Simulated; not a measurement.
# SiH4O (singlet): a spread of methods, bases and active spaces at distance O1–H3 along a hydrogen transfer = 1.059 Å

Aim: run SiH4O (singlet) at one geometry under a spread of methods, basis sets, frozen cores, active spaces and options, and see what each costs and gives.

The runs use an electronic-structure code, Gaussian basis; the settings change from run to run.

**1. The geometry**

The geometry derives from fragments relaxed apart (PBE0/def2-TZVP) and kept rigid, so it is no stationary point. A hydrogen atom is moved between rigid fragments.

6 atoms, charge 0, spin multiplicity 1.

Atoms are counted from 1 here; the program's logs count them from 0.

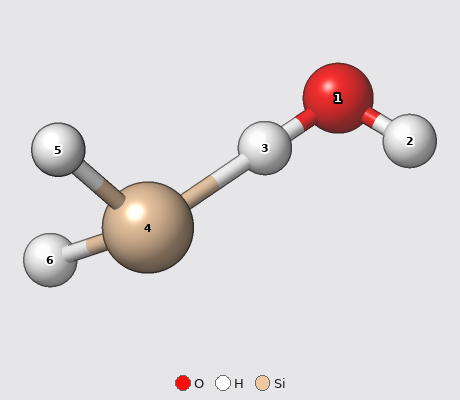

The geometry (oxygen red, hydrogen white, silicon light orange); atoms are numbered from 1 in the order of the file.

**2. BCCD(T) on UHF/STO-3G**

in.yaml reads:

```yaml
crystal:
  periodic: [false, false, false]
  atoms:
    - {symbol: O, position_ang: [-1.761735, 0.017219, 0.000000]}
    - {symbol: H, position_ang: [-2.011044, 0.943795, 0.000000]}
    - {symbol: H, position_ang: [-0.702735, 0.017219, 0.000000]}
    - {symbol: Si, position_ang: [0.986265, 0.017219, 0.000000]}
    - {symbol: H, position_ang: [1.598446, -0.857065, 1.090012]}
    - {symbol: H, position_ang: [1.598446, -0.857065, -1.090012]}
basis:
  gaussian: {orbitals: STO-3G}
magnetization: {spin_polarized: true, initial_magnetization: 0}
correlation: {method: bccd_t, electrons: all, diis_vectors: 12}
accuracy: high
```

Started as:

```bash
dft run in.yaml --threads 1 --pin off --events-out ev --progress --plain --max-ram 2393MiB
```

Standard output (excerpt; [...] marks lines left out):

```text
Functional definition: HF
  name "HF"
  cite "Fock, Z. Phys. 61, 126 (1930) doi:10.1007/BF01340294"
  parent pbe
[...]
295 factors; integrals over basis functions are off by at most 2.1e-8 eV
[...]
mean field -9839.63815194 eV, -361.6000325376 hartree, gradient 1.0e-8 eV, S^2 0.397548; 4 other end points of the search recorded, 0 dependent functions left out
determinant -9839.63815194 eV, -361.6000325376 hartree, with singles and doubles -9842.67821620 eV, -361.7117528385 hartree
determinant -9837.21538319 eV, -361.5109974280 hartree, with singles and doubles -9840.59304033 eV, -361.6351240388 hartree
determinant -9836.50822123 eV, -361.4850097053 hartree, with singles and doubles -9838.89185595 eV, -361.5726066656 hartree
reference -9839.63815194 eV, -361.6000325376 hartree; 13, 13 occupied and 5, 5 virtual orbitals, 295 factors
second order -2.00212732 eV of doubles, -0.00000000 eV of singles
cycle   1  -3.11272866 eV  change   -7.3e-2 eV  update   3.2e-2
[...]
cycle  28  -3.09941503 eV  change    2.6e-9 eV  update   1.2e-9
perturbative correction -0.03520985 eV, -0.0012939380 hartree
Total energy: -9842.77277682 eV, -361.7152278772 hartree
```

It took 1.4 s on 1 thread of Intel Xeon Platinum 8375C at 2.90GHz, shared host.

From the report: ⟨S²⟩ of the determinant 0.398 (pure singlet: 0.00); correlation -3.1346 eV; largest double amplitude 0.16.

**3. CISD/STO-3G**

in.yaml, as its differences from that of step 2:

```diff
@@ -11,4 +11,3 @@
   gaussian: {orbitals: STO-3G}
-magnetization: {spin_polarized: true, initial_magnetization: 0}
-correlation: {method: bccd_t, electrons: all, diis_vectors: 12}
-accuracy: high
+correlation: {active_space: {ras: {orbitals: [13, 0, 5], electrons: 26, max_holes: 2, max_particles: 2}, fixed_orbitals: true}}
+output: {forces: true}
```

The command is unchanged.

Standard output (excerpt; [...] marks lines left out):

```text
Functional definition: HF
  name "HF"
  cite "Fock, Z. Phys. 61, 126 (1930) doi:10.1007/BF01340294"
  parent pbe
[...]
213 factors; integrals over basis functions are off by at most 3.2e-5 eV
[...]
mean field -9839.52295999 eV, -361.5957993115 hartree, gradient 2.5e-6 eV, S^2 0.000000; 0 other end points of the search recorded, 0 dependent functions left out
reference -9839.52295999 eV, -361.5957993115 hartree; 13, 13 occupied and 5, 5 virtual orbitals, 213 factors
state -9842.54432759 eV, -361.7068325229 hartree
[...]
Total energy: -9842.54432759 eV, -361.7068325229 hartree
Atom 0 at    -1.761735     0.017219     0.000000 Å, force    -0.403212    -5.019475    -0.000000 eV/Å
Atom 1 at    -2.011044     0.943795     0.000000 Å, force     0.033097     3.808164     0.000000 eV/Å
Atom 2 at    -0.702735     0.017219     0.000000 Å, force    -2.183730     1.129866     0.000000 eV/Å
Atom 3 at     0.986265     0.017219     0.000000 Å, force     3.789754    -0.964407    -0.000000 eV/Å
Atom 4 at     1.598446    -0.857065     1.090012 Å, force    -0.617954     0.522926    -0.633987 eV/Å
Atom 5 at     1.598446    -0.857065    -1.090012 Å, force    -0.617954     0.522926     0.633987 eV/Å
Dipole moment:     0.200819     0.280967     0.000000 e Å
```

It took 0.42 s on 1 thread of Intel Xeon Platinum 8375C at 2.90GHz, shared host.

From the report: 3,236 determinants.

**4. BCCD on RHF/6-31G***

in.yaml, as its differences from that of step 3:

```diff
@@ -10,4 +10,4 @@
 basis:
-  gaussian: {orbitals: STO-3G}
-correlation: {active_space: {ras: {orbitals: [13, 0, 5], electrons: 26, max_holes: 2, max_particles: 2}, fixed_orbitals: true}}
-output: {forces: true}
+  gaussian: {orbitals: "6-31G*"}
+magnetization: {spin_polarized: false}
+correlation: {method: bccd, electrons: outside_noble_gas}
```

Same command.

Standard output (excerpt; [...] marks lines left out):

```text
Functional definition: HF
  name "HF"
  cite "Fock, Z. Phys. 61, 126 (1930) doi:10.1007/BF01340294"
  parent pbe
[...]
418 factors; integrals over basis functions are off by at most 6.7e-4 eV
[...]
mean field -9958.28179589 eV, -365.9601060332 hartree, gradient 3.3e-6 eV, S^2 0.000000; 0 other end points of the search recorded, 0 dependent functions left out; unrestricted orbitals would lower it
6 core orbitals not correlated: weight in the atoms' cores, before any rotation towards them, 1.000 or more for the frozen orbitals, at most 0.000 for the correlated occupied ones
reference -9958.28179589 eV, -365.9601060332 hartree; 7, 7 occupied and 29, 29 virtual orbitals, 418 factors
second order -7.37268775 eV of doubles, -0.00000000 eV of singles
cycle   1  -7.83290654 eV  change   -4.6e-1 eV  update   7.9e-2
[...]
cycle  12  -8.18993701 eV  change   -4.8e-7 eV  update   1.2e-5
Total energy: -9966.47173291 eV, -366.2610806671 hartree
```

Wall time 0.63 s (1 thread of Intel Xeon Platinum 8375C at 2.90GHz, shared host).

From the report: correlation -8.1899 eV; largest double amplitude 0.11.

**5. CISD/cc-pVDZ**

in.yaml, as its differences from that of step 4:

```diff
@@ -10,4 +10,3 @@
 basis:
-  gaussian: {orbitals: "6-31G*"}
-magnetization: {spin_polarized: false}
-correlation: {method: bccd, electrons: outside_noble_gas}
+  gaussian: {orbitals: cc-pVDZ, fitting: {mean_field: def2-universal-jkfit}}
+correlation: {active_space: {ras: {orbitals: [7, 0, 39], electrons: 14, max_holes: 2, max_particles: 2}, fixed_orbitals: true}}
```

Launched as before.

Standard output:

```text
Functional definition: HF
  name "HF"
  cite "Fock, Z. Phys. 61, 126 (1930) doi:10.1007/BF01340294"
  parent pbe
  exchange = exact_x
  correlation = 0
277 factors; integrals over basis functions are off by at most 3.7e-1 eV
mean field evaluation 1: about -9956.2771 eV, gradient 3.5e1 eV
mean field evaluation 2: about -9958.0422 eV, gradient 2.5e1 eV
mean field evaluation 4: about -9959.2135 eV, gradient 9.3e-1 eV
mean field evaluation 8: about -9959.2368 eV, gradient 2.1e-6 eV
mean field -9959.23680095 eV, -365.9952018216 hartree, gradient 2.1e-6 eV, S^2 0.000000; 0 other end points of the search recorded, 0 dependent functions left out
reference -9959.23680095 eV, -365.9952018216 hartree; 13, 13 occupied and 39, 39 virtual orbitals, 277 factors
state -9967.64979241 eV, -366.3043735555 hartree
Total energy: -9967.64979241 eV, -366.3043735555 hartree
```

It took 1.5 s on 1 thread of Intel Xeon Platinum 8375C at 2.90GHz, shared host.

From the report: 53,964 determinants.

**6. The runs in one table**

```csv
level,correlated,functions,energy (eV),time
BCCD(T) on UHF/STO-3G,all,18,-9842.7728,1.4 s
CISD/STO-3G,all,18,-9842.5443,0.42 s
BCCD on RHF/6-31G*,outside noble gas,42,-9966.4717,0.63 s
CISD/cc-pVDZ,valence,52,-9967.6498,1.5 s
```

**7. Outcome**

| quantity | value |
| --- | --- |
| runs | 4 |
| quickest | CISD/STO-3G, 0.42 s |
| slowest | CISD/cc-pVDZ, 1.5 s |

**Reading.** Total energies in different bases or with other cores can't be set against each other. CISD/cc-pVDZ took 4 times as long as CISD/STO-3G.
